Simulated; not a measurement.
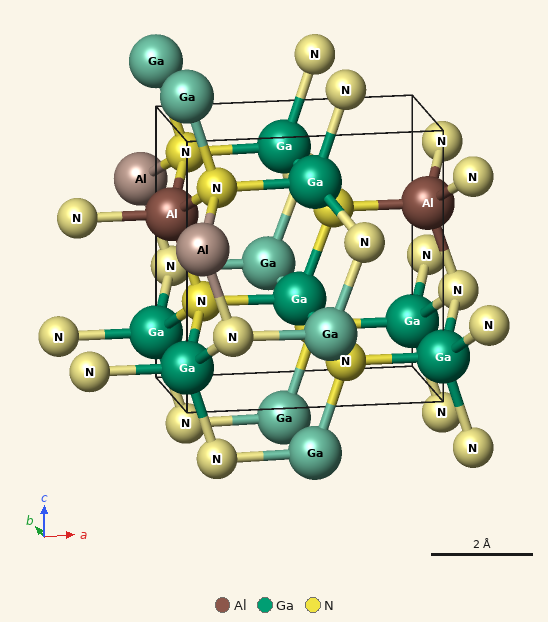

The starting structure (ball-and-stick view of the cell of the calculation, seen slightly off an axis; neighbours outside the cell are drawn fainter). An atom can appear more than once, as a periodic image.

# Geometry relaxation, with input and output: AlGa₃N₄ (part 1 of 2)

System: AlGa₃N₄ (Pm, 8 atoms in the cell).
Method: DFT, r2SCAN, plane waves, PAW, no spin polarisation.

The structure derives from a Materials Project entry. The geometry comes from this level: PBE.

**The input**
```yaml
crystal:
  lattice:
    - [5.193468227, 0.0, -0.0001404043]
    - [0.0, 3.1953941834, 0.0]
    - [-0.0039017342, 0.0, 5.5321767409]
  atoms:
    - { symbol: Al, position: [0.0005185385, 0.5, 0.6673108886] }
    - { symbol: Ga, position: [0.4991314589, 0.5, 0.3351930301] }
    - { symbol: Ga, position: [0.4991922621, 0.0, 0.8312995016] }
    - { symbol: Ga, position: [0.9998108, 0.0, 0.1662282673] }
    - { symbol: "N", position: [0.1193087507, 0.5, 0.3412008247] }
    - { symbol: "N", position: [0.1169888308, 0.0, 0.8253084654] }
    - { symbol: "N", position: [0.6201893693, 0.0, 0.1661549275] }
    - { symbol: "N", position: [0.6324599996, 0.5, 0.6673050948] }
kpoints:
  mp_grid: { grid: [4, 8, 4] }
hamiltonian:
  xc: r2scan
scf:
  occupations: { method: fermi_dirac, width: 0.02 }
relax:
  f_tol: 0.005
  cell: {}
```

Launch command:
```bash
dft run input.yaml --threads 4 --pin off --max-ram 5529MiB --backend cpu --events-out ev --progress --plain --runs-dir out
```

**The program's output**
```
Engine: dft, aarch64-unknown-linux-gnu
Pseudopotentials: kind: paw
Pseudopotential: Al, paw, valence charge 3, recommended cutoff 500 eV (meta_gga), Al.paw
Pseudopotential: Ga, paw, valence charge 13, recommended cutoff 500 eV (meta_gga), Ga.paw
Pseudopotential: N, paw, valence charge 5, recommended cutoff 500 eV (meta_gga), N.paw
Functional definition: r2SCAN
  parameter k0 = 0.174
  parameter k1 = 0.065
  parameter a1 = 4.9479
  exchange = r2scan_x(k0 = k0, k1 = k1, a1 = a1)
  correlation = r2scan_c
Crystal: 8 atoms, lattice volume = 91.807 Å³
Basis set: ecut = 500 eV, 2317 PW (Γ), exchange–correlation on 160×96×180 points (64 copies of the dense FFT grid, shifted against one another)
Bands: 39, of which v1, the nominal top of the filled ones, is band 31 counted from 1 (30 counted from 0)
Symmetry: 2 space group operations
Space group: Pm (ITA 6), of the structure as read, at distance tolerance 4.5e-5 Å
k-points: 50 of 128 (time reversal used)
Non-local potential: Al, projectors of the file, l = 0: 2, l = 1: 2, l = 2: 1
Non-local potential: Ga, projectors of the file, l = 0: 2, l = 1: 2, l = 2: 3, l = 3: 1
Non-local potential: N, projectors of the file, l = 0: 2, l = 1: 2, l = 2: 1
PAW form: soft (Blöchl's): semilocal exchange-correlation on the pseudo side does not see the compensation charge
PAW frozen core: Al, regenerated for the run's functional (the file was generated under x = pbe(κ = 0.804, μ = 0.2195149727645171), c = pbe(β = 0.06672455060314922))
PAW frozen core: Ga, regenerated for the run's functional (the file was generated under x = pbe(κ = 0.804, μ = 0.2195149727645171), c = pbe(β = 0.06672455060314922))
PAW frozen core: N, regenerated for the run's functional (the file was generated under x = pbe(κ = 0.804, μ = 0.2195149727645171), c = pbe(β = 0.06672455060314922))
PAW one-centre angular grid: Al, 302 points (default); XC on 160 Gauss nodes
PAW one-centre angular grid: Ga, 590 points (default); XC on 160 Gauss nodes
PAW one-centre angular grid: N, 302 points (default); XC on 160 Gauss nodes
Initial density: superposition of atomic densities (neutral atoms: chi_scale 0, normalization atom), corrected by the library's trained network
Initial wavefunctions: pseudopotential atomic-orbital guess
Functional: x = r2scan, c = r2scan; τ floored in thin density (d = 2e-4 eV/Å³)
SCF iter   1: F=—  HF=-13457.415152 eV  |F-HF|=—  |Δ(HF+E_count)|=         —  Δρ=1.11e-2  dr2=5.14e-2  dr2_τ=4.00e-1  ethr=1.77e-3  ⟨swp⟩=6.4  Hψ=7889  notcnv=0  defer=2
preconditioner: auto → Resta (q_TF=auto, 2.556 Å⁻¹)  ε∞=4.2  [insulator: Δε(μ)=2.624 eV  Ē_g=17.076 eV  σ=0.020 eV  W_gap=1.00  n_scr=22 (ndim 8)  ℏωp=30.5 eV  f_vac=0.001  D(μ)=0.00/eV (n_scr^D=0)  ε∞_Penn≈4.2]
SCF iter   2: F=—  HF=-13457.567894 eV  |F-HF|=—  |Δ(HF+E_count)|=   1.53e-1  Δρ=5.49e-3  dr2=1.91e-2  dr2_τ=4.80e-4  ethr=8.29e-5  ⟨swp⟩=3.0  Hψ=4405  notcnv=0  defer=147
SCF iter   3: F=—  HF=-13457.566077 eV  |F-HF|=—  |Δ(HF+E_count)|=   1.82e-3  Δρ=3.35e-3  dr2=5.01e-3  dr2_τ=2.10e-4  ethr=3.09e-5  ⟨swp⟩=3.0  Hψ=3449  notcnv=0  defer=97
automatic band count: iteration 3 solves 38 bands in place of 39: the levels show a gap, and the empty bands left out lie too high to hold charge; the band table lists the bands solved (type scf.n_extra_bands for more)
SCF iter   4: F=—  HF=-13457.565771 eV  |F-HF|=—  |Δ(HF+E_count)|=   3.06e-4  Δρ=3.07e-4  dr2=7.51e-5  dr2_τ=2.90e-5  ethr=8.09e-6  ⟨swp⟩=2.7  Hψ=3292  notcnv=0  defer=97
SCF iter   5: F=—  HF=-13457.565803 eV  |F-HF|=—  |Δ(HF+E_count)|=   3.26e-5  Δρ=1.60e-4  dr2=1.45e-5  dr2_τ=1.83e-6  ethr=1.21e-7  ⟨swp⟩=2.0  Hψ=3347  notcnv=0  defer=97
SCF iter   6: F=—  HF=-13457.565810 eV  |F-HF|=—  |Δ(HF+E_count)|=   6.62e-6  Δρ=6.51e-5  dr2=4.58e-6  dr2_τ=5.74e-7  ethr=2.33e-8  ⟨swp⟩=2.0  Hψ=3343  notcnv=0  defer=97
SCF iter   7: F=—  HF=-13457.565809 eV  |F-HF|=—  |Δ(HF+E_count)|=   8.48e-7  Δρ=1.66e-5  dr2=2.62e-7  dr2_τ=2.11e-8  ethr=7.38e-9  ⟨swp⟩=2.0  Hψ=2381  notcnv=0  defer=97
SCF iter   8: F=-13457.565809 eV  HF=-13457.565809 eV  |F-HF|=6.22e-8  |Δ(HF+E_count)|=   4.57e-8  Δρ=1.00e-5  dr2=9.90e-8  dr2_τ=5.19e-9  ethr=1.61e-10  ⟨swp⟩=4.1  Hψ=6733  notcnv=0
SCF 1 converged in 8 iterations: F = -13457.565809 eV  dr2 = 9.90e-8
  greatest PAW one-centre occupation: 0.995 electrons in one spin orbital (limit 2), on the Ga atom at site 3 (counted from 0), in its partial waves of l = 2
relax step   1: F+E_penalty+E_count = -13457.56580903 eV  Δ(F+E_penalty+E_count) = +0.000e0 eV  max|allowed force component| = 8.143e-2 eV/Å  Δτ_max = 0.0000 Å  P = -5.772 GPa  Ω = 91.807 Å³  (8 SCF iters, dr2 threshold 1.00e-7 eV, accepted)
Crystal: 8 atoms, lattice volume = 90.082 Å³
Basis set: ecut = 500 eV, 2245 PW (Γ), exchange–correlation on 160×96×180 points (64 copies of the dense FFT grid, shifted against one another)
Initial density: handed on by an earlier stage of this run
Initial wavefunctions: those handed on with the density
iter 1 solved again at ethr=1.52e-5 eV; its pass at ethr=3.10e-3 eV (dr2=9.45e-3 eV) is discarded
SCF iter   1: F=—  HF=-13457.602690 eV  |F-HF|=—  |Δ(HF+E_count)|=         —  Δρ=3.09e-3  dr2=9.72e-3  dr2_τ=9.04e-3  ethr=1.52e-5  ⟨swp⟩=1.1  Hψ=8732  notcnv=0
automatic band count: iteration 1 solves 36 bands in place of 39: the levels show a gap, and the empty bands left out lie too high to hold charge; the band table lists the bands solved (type scf.n_extra_bands for more)
preconditioner: auto → Resta (q_TF=auto, 2.564 Å⁻¹)  ε∞=4.6  [insulator: Δε(μ)=2.812 eV  Ē_g=16.152 eV  σ=0.020 eV  W_gap=1.00  n_scr=22 (ndim 8)  ℏωp=30.8 eV  f_vac=0.000  D(μ)=0.00/eV (n_scr^D=0)  ε∞_Penn≈4.6]
SCF iter   2: F=—  HF=-13457.611008 eV  |F-HF|=—  |Δ(HF+E_count)|=   8.32e-3  Δρ=1.21e-3  dr2=1.75e-3  dr2_τ=1.08e-4  ethr=1.52e-5  ⟨swp⟩=2.0  Hψ=3602  notcnv=0
SCF iter   3: F=—  HF=-13457.610860 eV  |F-HF|=—  |Δ(HF+E_count)|=   1.49e-4  Δρ=5.10e-4  dr2=1.61e-4  dr2_τ=1.45e-5  ethr=2.82e-6  ⟨swp⟩=2.0  Hψ=2627  notcnv=0
SCF iter   4: F=—  HF=-13457.610862 eV  |F-HF|=—  |Δ(HF+E_count)|=   2.78e-6  Δρ=2.15e-4  dr2=4.72e-5  dr2_τ=4.31e-6  ethr=2.59e-7  ⟨swp⟩=2.0  Hψ=3325  notcnv=0
SCF iter   5: F=—  HF=-13457.610854 eV  |F-HF|=—  |Δ(HF+E_count)|=   8.02e-6  Δρ=6.05e-5  dr2=4.38e-6  dr2_τ=1.75e-7  ethr=7.61e-8  ⟨swp⟩=2.0  Hψ=3251  notcnv=0
SCF iter   6: F=-13457.610854 eV  HF=-13457.610854 eV  |F-HF|=1.97e-7  |Δ(HF+E_count)|=   6.07e-7  Δρ=2.88e-5  dr2=5.57e-7  dr2_τ=6.53e-8  ethr=1.29e-9  ⟨swp⟩=4.1  Hψ=6721  notcnv=0
SCF 2 converged in 6 iterations: F = -13457.610854 eV  dr2 = 5.57e-7
relax step   2: F+E_penalty+E_count = -13457.61085356 eV  Δ(F+E_penalty+E_count) = -4.504e-2 eV  max|allowed force component| = 1.464e-2 eV/Å  Δτ_max = 0.0039 Å  P = -2.288 GPa  Ω = 90.082 Å³  energy of the carried Pulay correction = +8.844e-4 eV  (6 SCF iters, dr2 threshold 8.00e-7 eV, accepted)
Crystal: 8 atoms, lattice volume = 88.986 Å³
Basis set: ecut = 500 eV, 2239 PW (Γ), exchange–correlation on 160×96×180 points (64 copies of the dense FFT grid, shifted against one another)
iter 1 solved again at ethr=6.67e-6 eV; its pass at ethr=3.10e-3 eV (dr2=4.14e-3 eV) is discarded
SCF iter   1: F=—  HF=-13457.615626 eV  |F-HF|=—  |Δ(HF+E_count)|=         —  Δρ=2.01e-3  dr2=4.06e-3  dr2_τ=3.59e-3  ethr=6.67e-6  ⟨swp⟩=2.3  Hψ=8593  notcnv=0
automatic band count: iteration 1 solves 36 bands in place of 39: the levels show a gap, and the empty bands left out lie too high to hold charge; the band table lists the bands solved (type scf.n_extra_bands for more)
preconditioner: auto → Resta (q_TF=auto, 2.569 Å⁻¹)  ε∞=4.6  [insulator: Δε(μ)=2.897 eV  Ē_g=16.230 eV  σ=0.020 eV  W_gap=1.00  n_scr=22 (ndim 8)  ℏωp=31.0 eV  f_vac=0.001  D(μ)=0.00/eV (n_scr^D=0)  ε∞_Penn≈4.6]
SCF iter   2: F=—  HF=-13457.619037 eV  |F-HF|=—  |Δ(HF+E_count)|=   3.41e-3  Δρ=7.94e-4  dr2=7.53e-4  dr2_τ=4.42e-5  ethr=6.55e-6  ⟨swp⟩=2.0  Hψ=3590  notcnv=0
SCF iter   3: F=—  HF=-13457.618965 eV  |F-HF|=—  |Δ(HF+E_count)|=   7.23e-5  Δρ=3.32e-4  dr2=6.73e-5  dr2_τ=6.20e-6  ethr=1.21e-6  ⟨swp⟩=2.0  Hψ=2400  notcnv=0
SCF iter   4: F=—  HF=-13457.618968 eV  |F-HF|=—  |Δ(HF+E_count)|=   2.45e-6  Δρ=1.47e-4  dr2=2.19e-5  dr2_τ=2.29e-6  ethr=1.09e-7  ⟨swp⟩=2.0  Hψ=3338  notcnv=0
SCF iter   5: F=—  HF=-13457.618963 eV  |F-HF|=—  |Δ(HF+E_count)|=   5.01e-6  Δρ=4.12e-5  dr2=2.01e-6  dr2_τ=7.83e-8  ethr=3.54e-8  ⟨swp⟩=2.0  Hψ=3252  notcnv=0
SCF iter   6: F=-13457.618962 eV  HF=-13457.618962 eV  |F-HF|=8.04e-8  |Δ(HF+E_count)|=   2.49e-7  Δρ=1.90e-5  dr2=2.38e-7  dr2_τ=2.78e-8  ethr=1.29e-9  ⟨swp⟩=4.0  Hψ=6574  notcnv=0
SCF 3 converged in 6 iterations: F = -13457.618962 eV  dr2 = 2.38e-7
relax step   3: F+E_penalty+E_count = -13457.61896217 eV  Δ(F+E_penalty+E_count) = -8.109e-3 eV  max|allowed force component| = 1.067e-2 eV/Å  Δτ_max = 0.0014 Å  P = +0.116 GPa  Ω = 88.986 Å³  energy of the carried Pulay correction = +1.455e-3 eV  (6 SCF iters, dr2 threshold 8.00e-7 eV, accepted)
Crystal: 8 atoms, lattice volume = 89.038 Å³
iter 1 solved again at ethr=2.16e-8 eV; its pass at ethr=3.10e-3 eV (dr2=1.34e-5 eV) is discarded
SCF iter   1: F=—  HF=-13457.618952 eV  |F-HF|=—  |Δ(HF+E_count)|=         —  Δρ=1.24e-4  dr2=1.34e-5  dr2_τ=1.88e-5  ethr=2.16e-8  ⟨swp⟩=2.6  Hψ=8470  notcnv=0
automatic band count: iteration 1 solves 36 bands in place of 39: the levels show a gap, and the empty bands left out lie too high to hold charge; the band table lists the bands solved (type scf.n_extra_bands for more)
preconditioner: auto → Resta (q_TF=auto, 2.569 Å⁻¹)  ε∞=4.7  [insulator: Δε(μ)=2.886 eV  Ē_g=16.216 eV  σ=0.020 eV  W_gap=1.00  n_scr=22 (ndim 8)  ℏωp=31.0 eV  f_vac=0.001  D(μ)=0.00/eV (n_scr^D=0)  ε∞_Penn≈4.7]
SCF iter   2: F=—  HF=-13457.618962 eV  |F-HF|=—  |Δ(HF+E_count)|=   9.45e-6  Δρ=5.25e-5  dr2=2.41e-6  dr2_τ=1.48e-7  ethr=2.16e-8  ⟨swp⟩=2.0  Hψ=3338  notcnv=0
SCF iter   3: F=—  HF=-13457.618962 eV  |F-HF|=—  |Δ(HF+E_count)|=   2.19e-7  Δρ=1.84e-5  dr2=2.03e-7  dr2_τ=1.81e-8  ethr=3.88e-9  ⟨swp⟩=2.0  Hψ=2400  notcnv=0
SCF iter   4: F=-13457.618962 eV  HF=-13457.618962 eV  |F-HF|=2.46e-8  |Δ(HF+E_count)|=   7.58e-9  Δρ=6.99e-6  dr2=4.46e-8  dr2_τ=3.84e-9  ethr=8.51e-11  ⟨swp⟩=4.2  Hψ=6713  notcnv=0
SCF 4 converged in 4 iterations: F = -13457.618962 eV  dr2 = 4.46e-8
relax step   4: F+E_penalty+E_count = -13457.61896159 eV  Δ(F+E_penalty+E_count) = +5.826e-7 eV  max|allowed force component| = 1.639e-3 eV/Å  Δτ_max = 0.0005 Å  P = -0.003 GPa  Ω = 89.038 Å³  energy of the carried Pulay correction = +1.428e-3 eV  (4 SCF iters, dr2 threshold 5.28e-8 eV, accepted)
Basis set: ecut = 500 eV, 2239 PW (Γ), exchange–correlation on 160×96×160 points (64 copies of the dense FFT grid, shifted against one another)
Initial wavefunctions: pseudopotential atomic-orbital guess (no wavefunctions were taken with the density)
iter 1 solved again at ethr=2.74e-8 eV; its pass at ethr=3.10e-3 eV (dr2=1.70e-5 eV) is discarded
SCF iter   1: F=—  HF=-13457.617571 eV  |F-HF|=—  |Δ(HF+E_count)|=         —  Δρ=6.38e-5  dr2=8.23e-7  dr2_τ=9.09e-7  ethr=2.74e-8  ⟨swp⟩=3.0  Hψ=13646  notcnv=0
preconditioner: auto → Resta (q_TF=auto, 2.569 Å⁻¹)  ε∞=4.3  [insulator: Δε(μ)=2.886 eV  Ē_g=17.175 eV  σ=0.020 eV  W_gap=1.00  n_scr=22 (ndim 8)  ℏωp=31.0 eV  f_vac=0.001  D(μ)=0.00/eV (n_scr^D=0)  ε∞_Penn≈4.3]
SCF iter   2: F=—  HF=-13457.617570 eV  |F-HF|=—  |Δ(HF+E_count)|=   1.05e-6  Δρ=4.34e-5  dr2=6.07e-7  dr2_τ=6.30e-8  ethr=1.33e-9  ⟨swp⟩=2.2  Hψ=3395  notcnv=0
SCF iter   3: F=—  HF=-13457.617571 eV  |F-HF|=—  |Δ(HF+E_count)|=   1.67e-7  Δρ=1.00e-5  dr2=3.83e-8  dr2_τ=1.22e-8  ethr=9.79e-10  ⟨swp⟩=2.5  Hψ=3782  notcnv=0
SCF iter   4: F=—  HF=-13457.617570 eV  |F-HF|=—  |Δ(HF+E_count)|=   3.68e-8  Δρ=1.82e-6  dr2=2.15e-9  dr2_τ=3.54e-10  ethr=6.18e-11  ⟨swp⟩=2.0  Hψ=3497  notcnv=0
SCF iter   5: F=—  HF=-13457.617570 eV  |F-HF|=—  |Δ(HF+E_count)|=   2.84e-9  Δρ=6.32e-7  dr2=1.77e-10  dr2_τ=8.63e-12  ethr=3.47e-12  ⟨swp⟩=2.0  Hψ=3500  notcnv=0
SCF iter   6: F=-13457.617570 eV  HF=-13457.617570 eV  |F-HF|=2.36e-11  |Δ(HF+E_count)|=  3.62e-10  Δρ=2.12e-7  dr2=3.77e-11  dr2_τ=6.37e-12  ethr=1.00e-12  ⟨swp⟩=4.0  Hψ=6795  notcnv=0
SCF 5 converged in 6 iterations: F = -13457.617570 eV  dr2 = 3.77e-11
relax step   5: F+E_penalty+E_count = -13457.61757048 eV  Δ(F+E_penalty+E_count) = +1.391e-3 eV  max|allowed force component| = 1.647e-3 eV/Å  Δτ_max = 0.0000 Å  P = -0.007 GPa  Ω = 89.038 Å³  stress off target by 1.15e-2 GPa  SCF on the basis re-selected at this cell (its energy is not comparable with the rows above)  (6 SCF iters)
```

Timing: the r2SCAN relaxation behind this (8 atoms in its input) needed 42 s (wall time) on 4 threads of Arm Neoverse V1, with a peak memory of 0.57 GiB. The host was shared, so the time is rough. The program was a development build.
